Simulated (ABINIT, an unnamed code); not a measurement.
**BAs (P6_3mc): one start, several treatments of the self-energy**

Wanted: the gap of BAs (P6_3mc) under several approximations, with cost.

Method: LDA and many-body steps on it, plane waves, in ABINIT 10.8.3.

**1. Starting point**

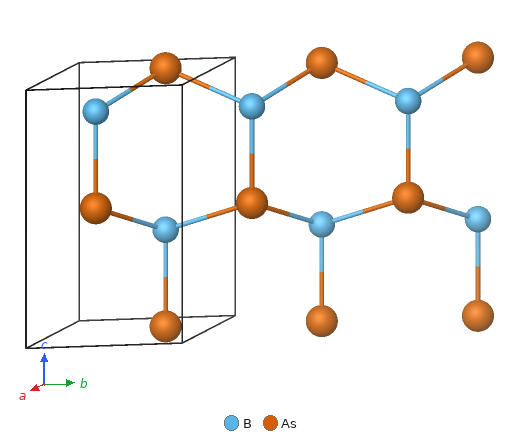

The cell as given, from a free direction (boron blue, arsenic orange). 1×3×1 cells are drawn. Some periodic images of atoms are drawn too.

The cell and positions are those that the Materials Project relaxed with its own functionals (PBE, PBE+U or r2SCAN), kept fixed. This is not the form that BAs usually takes at ambient conditions.

**2. Empty states on the mesh, 3×3×2 mesh, 210 bands**

This step: ABINIT 10.8.3; DFT, LDA, plane waves, norm-conserving pseudopotentials.

The sums over transitions need many empty states on a uniform mesh; this step solves for them.

run.abi

```
acell 3*1.0 Angstrom
rprim 
  3.390934005812 -0.000000000003 0.000000000000
  -1.695467002904 2.936634991591 0.000000000000
  0.000000000000 0.000000000000 5.609546000000
ntypat 2
znucl 5 33
natom 4
typat 1 1 2 2
xred 
  0.333333333333 0.666666666667 0.374676000000
  0.666666666667 0.333333333333 0.874676000000
  0.333333333333 0.666666666667 0.000323000000
  0.666666666667 0.333333333333 0.500323000000
pp_dirpath "pseudos"
pseudos "B.upf, As.upf"
ecut 44
ngkpt 3 3 2
nshiftk 1
shiftk 0 0 0
kptopt 1
chksymbreak 0
iscf -2
irdden 1
istwfk *1
nband 210
nbdbuf 18
tolwfr 1e-09
nstep 60
prtvol 0
indata_prefix "in"
outdata_prefix "out"
tmpdata_prefix "tmp"
```

Launch:

```
$ OMP_NUM_THREADS=1 mpirun -n 4 abinit run.abi > log
```

Numbers of over 12 decimals in the logs are rounded to 6 here.

The program printed:

```text
.Version 10.8.3 of ABINIT. v10.8.2 released Aug 2026.

 Symmetries : space group P6_3 m c (#186); Bravais hP (primitive hexag.)
[... echo of the input left out ...]
== DATASET  1 ==================================================================
-   mpi_nproc: 4, omp_nthreads: 1 (-1 if OMP is not activated)

--- !DatasetInfo
iteration_state: {dtset: 1, }
dimensions: {natom: 4, nkpt: 6, mband: 210, nsppol: 1, nspinor: 1, nspden: 1, mpw: 5275, }
cutoff_energies: {ecut:  44.0, pawecutdg:  -1.0, }
[...]
4.35569    4.35569    4.38228    4.39938    4.39938    4.42924    4.44271    4.44271
   4.47363    4.50687    4.50757    4.50898    4.51552    4.51596    4.51970    4.52774
   4.53227    4.55139
 prteigrs : prtvol=0 or 1, do not print more k-points.

== END DATASET(S) ==============================================================
================================================================================

 -outvars: echo values of variables after computation  --------
            nband         210
             nkpt           6
          spgroup         186
 [... the other variables as echoed above ...]

 Calculation completed.
```

Elapsed: 79 s, on 4 MPI ranks of Arm Neoverse V2, shared host; peak memory 0.41 GiB; 5.2 min of CPU time.

This step gave:

```
gap                                                           : 1.377 eV
k of the valence top                                          : 0, 0, 0
k of the conduction bottom                                    : 0.3333, 0.3333, 0
least direct gap                                              : 2.029 eV
k points computed                                             : 6
lowest point of the top converged band, above the valence top : 104.9747 eV
```

On this mesh the gap is 1.377 eV.

The density comes from a self-consistent run that is not shown.

**3. Screening, 3×3×2 mesh, 94 bands, screening to 141.5 eV**

The RPA dielectric matrix is built and inverted for each q.

This step: RPA screening on LDA, plane waves, norm-conserving pseudopotentials.

Edit run.abi of step 2 so:

```diff
@@ -22,10 +22,11 @@
 chksymbreak 0
-iscf -2
-irdden 1
 istwfk *1
-nband 210
-nbdbuf 18
-tolwfr 1e-09
-nstep 60
-prtvol 0
+occopt 1
+irdwfk 1
+optdriver 3
+nband 94
+ecuteps 5.2
+inclvkb 2
+awtr 1
+symchi 1
 indata_prefix "in"
```

The program printed:

```text
.Version 10.8.3 of ABINIT. v10.8.2 released Aug 2026.

 Symmetries : space group P6_3 m c (#186); Bravais hP (primitive hexag.)
[... echo of the input left out ...]
== DATASET  1 ==================================================================
-   mpi_nproc: 4, omp_nthreads: 1 (-1 if OMP is not activated)

--- !DatasetInfo
iteration_state: {dtset: 1, }
dimensions: {natom: 4, nkpt: 6, mband: 94, nsppol: 1, nspinor: 1, nspden: 1, mpw: 5275, }
cutoff_energies: {ecut:  44.0, pawecutdg:  -1.0, }
electrons: {nelect:   5.20000000E+01, charge:   0.00000000E+00, occopt:   1.00000000E+00, tsmear:   1.00000000E-02, }

 SCREENING: Calculation of the susceptibility and dielectric matrices

 Based on a program developped by R.W. Godby, V. Olevano, G. Onida, and L. Reining.
 Incorporated in ABINIT by V. Olevano, G.-M. Rignanese, and M. Torrent.
.Using double precision arithmetic ; gwpc =  8

[... cell and pseudopotentials left out ...]
--------------------------------------------------------------------------------

 ==== K-mesh for the wavefunctions ====
 Number of points in the irreducible wedge :     6
[... list of points left out ...]
 Together with 12 symmetry operations and time-reversal symmetry
 yields    18 points in the full Brillouin Zone.

 ==== Q-mesh for the screening function ====
 Number of points in the irreducible wedge :     6
[... list of points left out ...]
 Together with 12 symmetry operations and time-reversal symmetry
 yields    18 points in the full Brillouin Zone.

 setmesh: FFT mesh size selected  =    27x   27x   48
          total number of points  =        34992

 vcoul_init : cutoff-mode = AUXILIARY_FUNCTION
 q-points for optical limit:   1
     1)      0.000010    0.000020    0.000030

- screening: taking advantage of time-reversal symmetry
- Maximum band index for partially occupied states nbvw = 26
- Remaining bands to be divided among processors   nbcw = 68
- Number of bands treated by each node ~17

 Number of electrons calculated from density =   52.0000; Expected =   52.0000
 average of density, n =  0.137946
 r_s =    1.2006
 omega_plasma =   35.8270 [eV]

 calculating chi0 at frequencies [eV] :
  1    0.000000E+00    0.000000E+00
  2    0.000000E+00    3.582700E+01

--------------------------------------------------------------------------------
  q-point number  1        q = ( 0.000000, 0.000000, 0.000000) [r.l.u.]
--------------------------------------------------------------------------------
[... chi0 elements left out ...]
 For q-point:  0.000010 0.000020 0.000030
  dielectric constant =  14.0730
  dielectric constant without local fields =  15.6358

  Average fulfillment of the sum rule on Im[epsilon] for q-point    1 :     33.11  [%]
[... wings left out ...]
  q-point number  2        q = ( 0.333333, 0.000000, 0.000000) [r.l.u.]
--------------------------------------------------------------------------------
[... chi0 elements left out ...]
  Average fulfillment of the sum rule on Im[epsilon] for q-point    2 :     35.46  [%]

 [... 4 further q-points ...]
```

It took 18 s on 4 MPI ranks; peak memory 1 GiB; 71 s of CPU time.

Numbers from this step:

```yaml
eps_infinity_with_local_fields_on_this_mesh_along_the_program_s_q_direction: 14.07
the_same_without_local_fields: 15.64
plasma_frequency: 35.83 eV
plane_waves_in_the_screening_matrix: 233
```

Local fields lower ε∞ by 10 %. On a Γ-centred mesh this coarse the value itself is usually too large, while a short band sum pulls it down.

**4. G0W0, Godby-Needs plasmon pole**

The self-energy is evaluated for the states that the input lists, and the levels follow from it, in one-shot runs by the linearised quasiparticle equation.

This step: G0W0 on LDA, plane waves, norm-conserving pseudopotentials.

Edit run.abi of step 3 so:

```diff
@@ -25,8 +25,17 @@
 irdwfk 1
-optdriver 3
+optdriver 4
 nband 94
+gwcalctyp 0
+ecutsigx 44
+symsigma 1
+nkptgw 2
+kptgw 
+  0.0000000000 0.0000000000 0.0000000000
+  0.3333333333 0.3333333333 0.0000000000
+bdgw 
+  25 29
+  24 29
 ecuteps 5.2
-inclvkb 2
-awtr 1
-symchi 1
+irdscr 1
+ppmodel 1
 indata_prefix "in"
```

The program printed:

```text
.Version 10.8.3 of ABINIT. v10.8.2 released Aug 2026.

 Symmetries : space group P6_3 m c (#186); Bravais hP (primitive hexag.)
[... echo of the input left out ...]
== DATASET  1 ==================================================================
-   mpi_nproc: 4, omp_nthreads: 1 (-1 if OMP is not activated)

--- !DatasetInfo
iteration_state: {dtset: 1, }
dimensions: {natom: 4, nkpt: 6, mband: 94, nsppol: 1, nspinor: 1, nspden: 1, mpw: 5275, }
cutoff_energies: {ecut:  44.0, pawecutdg:  -1.0, }
electrons: {nelect:   5.20000000E+01, charge:   0.00000000E+00, occopt:   1.00000000E+00, tsmear:   1.00000000E-02, }

 SIGMA: Calculation of the GW corrections

 Based on a program developped by R.W. Godby, V. Olevano, G. Onida, and L. Reining.
 Incorporated in ABINIT by V. Olevano, G.-M. Rignanese, and M. Torrent.
.Using double precision arithmetic ; gwpc =  8

[... cell and pseudopotentials left out ...]
--------------------------------------------------------------------------------

 ==== K-mesh for the wavefunctions ====
 Number of points in the irreducible wedge :     6
[... list of points left out ...]
 Together with 12 symmetry operations and time-reversal symmetry
 yields    18 points in the full Brillouin Zone.

 ==== Q-mesh for screening function ====
 Number of points in the irreducible wedge :     6
[... list of points left out ...]
 Together with 12 symmetry operations and time-reversal symmetry
 yields    18 points in the full Brillouin Zone.

 vcoul_init : cutoff-mode = AUXILIARY_FUNCTION
 q-points for optical limit:   1
     1)      0.000010    0.000020    0.000030
 setmesh: FFT mesh size selected  =    36x   36x   64
          total number of points  =        82944

 Number of electrons calculated from density =   52.0000; Expected =   52.0000
 average of density, n =  0.137946
 r_s =    1.2006
 omega_plasma =   35.8270 [eV]

 === KS Band Gaps ===
  >>>> For spin  1
   Minimum direct gap =   2.0288 [eV], located at k-point      :   0.0000  0.0000  0.0000
   Fundamental gap    =   1.3774 [eV], Top of valence bands at :   0.0000  0.0000  0.0000
                                       Bottom of conduction at :   0.3333  0.3333  0.0000
 SIGMA fundamental parameters:
 PLASMON POLE MODEL  1
 number of plane-waves for SigmaX                 5275
 number of plane-waves for SigmaC and W            233
 number of plane-waves for wavefunctions          5275
 number of bands                                    94
 number of independent spin polarizations            1
 number of spinorial components                      1
 number of k-points in IBZ                           6
 number of q-points in IBZ                           6
 number of symmetry operations                      12
 number of k-points in BZ                           18
 number of q-points in BZ                           18
 number of frequencies for dSigma/dE                 9
 frequency step for dSigma/dE [eV]                0.25
 number of omega for Sigma on real axis              0
 max omega for Sigma on real axis  [eV]           0.00
 zcut for avoiding poles [eV]                     0.10

 EPSILON^-1 parameters (SCR file):
 dimension of the eps^-1 matrix on file            233
 dimension of the eps^-1 matrix used               233
 number of plane-waves for wavefunctions          5275
 number of bands                                    94
 number of q-points in IBZ                           6
 number of frequencies                               2
 number of real frequencies                          1
 number of imag frequencies                          1

 matrix elements of self-energy operator (all in [eV])

 Perturbative Calculation

--- !SelfEnergy_ee
iteration_state: {dtset: 1, }
kpoint     : [   0.000,    0.000,    0.000, ]
spin       : 1
KS_gap     :    2.029
QP_gap     :    2.708
Delta_QP_KS:    0.680
data: !SigmaeeData |
     Band     E0 <VxcDFT>   SigX SigC(E0)      Z dSigC/dE  Sig(E)    E-E0       E
       25   7.671 -14.446 -15.805   1.508   0.806  -0.240 -14.326   0.121   7.792
       26   7.671 -14.446 -15.805   1.508   0.806  -0.240 -14.326   0.121   7.792
       27   9.700 -13.516  -8.127  -4.395   0.806  -0.241 -12.715   0.800  10.500
       28  10.385 -12.997  -7.858  -3.986   0.811  -0.233 -12.061   0.936  11.321
       29  10.385 -12.997  -7.858  -3.986   0.811  -0.233 -12.061   0.936  11.321

--- !SelfEnergy_ee
iteration_state: {dtset: 1, }
kpoint     : [   0.333,    0.333,    0.000, ]
spin       : 1
KS_gap     :    5.814
QP_gap     :    6.513
Delta_QP_KS:    0.699
data: !SigmaeeData |
     Band     E0 <VxcDFT>   SigX SigC(E0)      Z dSigC/dE  Sig(E)    E-E0       E
       24   3.000 -12.834 -15.443   2.458   0.795  -0.258 -12.954  -0.121   2.879
       25   3.000 -12.834 -15.443   2.458   0.795  -0.258 -12.954  -0.121   2.879
       26   3.235 -12.875 -15.439   2.396   0.796  -0.256 -13.009  -0.134   3.101
       27   9.049 -10.480  -5.915  -3.880   0.824  -0.213  -9.915   0.565   9.614
       28  13.592 -13.579  -6.965  -5.312   0.785  -0.274 -12.557   1.022  14.614
       29  13.592 -13.579  -6.965  -5.312   0.785  -0.274 -12.557   1.022  14.614

== END DATASET(S) ==============================================================
================================================================================

 -outvars: echo values of variables after computation  --------
           etotal      0.0000000000E+00
            nband          94
             nkpt           6
          spgroup         186
 [... the other variables as echoed above ...]

 Calculation completed.
```

Elapsed: 6.9 s, on 4 MPI ranks; peak memory 0.76 GiB; 27 s of CPU time.

Numbers from this step:

- G0W0 gap on the points computed: 1.822 eV
- starting gap on the mesh: 1.377 eV
- k of the valence top: 0, 0, 0
- k of the conduction bottom: 0.3333, 0.3333, 0
- Z at the valence top: 0.806
- Z at the conduction bottom: 0.824
- least direct G0W0 gap on the computed points: 2.708 eV

The gap on the mesh goes from 1.38 eV to 1.82 eV, a correction of +0.44 eV.

**5. G0W0, von der Linden-Horsch plasmon pole**

Edit run.abi of step 4 so:

```diff
@@ -39,3 +39,3 @@
 irdscr 1
-ppmodel 1
+ppmodel 3
 indata_prefix "in"
```

The program printed:

```text
.Version 10.8.3 of ABINIT. v10.8.2 released Aug 2026.

 Symmetries : space group P6_3 m c (#186); Bravais hP (primitive hexag.)
[... echo of the input left out ...]
== DATASET  1 ==================================================================
-   mpi_nproc: 4, omp_nthreads: 1 (-1 if OMP is not activated)

--- !DatasetInfo
iteration_state: {dtset: 1, }
dimensions: {natom: 4, nkpt: 6, mband: 94, nsppol: 1, nspinor: 1, nspden: 1, mpw: 5275, }
cutoff_energies: {ecut:  44.0, pawecutdg:  -1.0, }
electrons: {nelect:   5.20000000E+01, charge:   0.00000000E+00, occopt:   1.00000000E+00, tsmear:   1.00000000E-02, }

 SIGMA: Calculation of the GW corrections

 Based on a program developped by R.W. Godby, V. Olevano, G. Onida, and L. Reining.
 Incorporated in ABINIT by V. Olevano, G.-M. Rignanese, and M. Torrent.
.Using double precision arithmetic ; gwpc =  8

[... cell and pseudopotentials left out ...]
--------------------------------------------------------------------------------

 ==== K-mesh for the wavefunctions ====
 Number of points in the irreducible wedge :     6
[... list of points left out ...]
 Together with 12 symmetry operations and time-reversal symmetry
 yields    18 points in the full Brillouin Zone.

 ==== Q-mesh for screening function ====
 Number of points in the irreducible wedge :     6
[... list of points left out ...]
 Together with 12 symmetry operations and time-reversal symmetry
 yields    18 points in the full Brillouin Zone.

 vcoul_init : cutoff-mode = AUXILIARY_FUNCTION
 q-points for optical limit:   1
     1)      0.000010    0.000020    0.000030
 setmesh: FFT mesh size selected  =    36x   36x   64
          total number of points  =        82944

 Number of electrons calculated from density =   52.0000; Expected =   52.0000
[...]
number of omega for Sigma on real axis              0
 max omega for Sigma on real axis  [eV]           0.00
 zcut for avoiding poles [eV]                     0.10

 EPSILON^-1 parameters (SCR file):
 dimension of the eps^-1 matrix on file            233
 dimension of the eps^-1 matrix used               233
 number of plane-waves for wavefunctions          5275
 number of bands                                    94
 number of q-points in IBZ                           6
 number of frequencies                               2
 number of real frequencies                          1
 number of imag frequencies                          1

 matrix elements of self-energy operator (all in [eV])

 Perturbative Calculation

--- !SelfEnergy_ee
iteration_state: {dtset: 1, }
kpoint     : [   0.000,    0.000,    0.000, ]
spin       : 1
KS_gap     :    2.029
QP_gap     :    2.840
Delta_QP_KS:    0.811
data: !SigmaeeData |
     Band     E0 <VxcDFT>   SigX SigC(E0)      Z dSigC/dE  Sig(E)    E-E0       E
       25   7.671 -14.446 -15.805   1.037   0.868  -0.152 -14.725  -0.279   7.393
       26   7.671 -14.446 -15.805   1.037   0.868  -0.152 -14.725  -0.279   7.393
       27   9.700 -13.516  -8.127  -4.777   0.871  -0.148 -12.983   0.532  10.233
[...]
--- !SelfEnergy_ee
iteration_state: {dtset: 1, }
kpoint     : [   0.333,    0.333,    0.000, ]
spin       : 1
KS_gap     :    5.814
QP_gap     :    6.677
Delta_QP_KS:    0.863
data: !SigmaeeData |
     Band     E0 <VxcDFT>   SigX SigC(E0)      Z dSigC/dE  Sig(E)    E-E0       E
[...]
28  13.592 -13.579  -6.965  -5.587   0.861  -0.162 -12.695   0.884  14.476
       29  13.592 -13.579  -6.965  -5.587   0.861  -0.162 -12.695   0.884  14.476

== END DATASET(S) ==============================================================
================================================================================

 -outvars: echo values of variables after computation  --------
           etotal      0.0000000000E+00
            nband          94
             nkpt           6
          spgroup         186
 [... the other variables as echoed above ...]

 Calculation completed.
```

Elapsed: 4.5 s, on 4 MPI ranks; peak memory 0.67 GiB; 18 s of CPU time.

This step gave:

```
G0W0 gap on the points computed              : 1.830 eV
starting gap on the mesh                     : 1.377 eV
k of the valence top                         : 0, 0, 0
k of the conduction bottom                   : 0.3333, 0.3333, 0
Z at the valence top                         : 0.868
Z at the conduction bottom                   : 0.886
least direct G0W0 gap on the computed points : 2.840 eV
```

Against G0W0 in ABINIT (3×3×2 mesh, 94 bands, screening to 141.5 eV, Godby-Needs plasmon pole), the gap moves by +0.008 eV.

(Continued in part 2 of 2.)

[Paths, hosts, dates, memory and timing lines, banners, echoed tables and standing remarks are left out of the program output.]

[Logs are printed without paths, hosts, clocks, repeated set-up lines and the standing remarks that a program may print on its own settings, such as how far it seeks lower states.]

[Runs of the session that timed out or met a known fault of the program may be left out.]

[Hosts, paths, dates, database ids (printed as entryN), source tags and the programs' standing remarks are cut or masked in the printed files.]

[G0W0 gaps are taken among the corrected bands and points alone; a level outside them can change the order at an edge.]

[Where the unnamed code stands beside ABINIT at settings called matched, ABINIT's density can come from a denser mesh and the files from another edition; pairs whose starting gaps differed by over 0.03 eV were left out, so agreement reads better than it is.]
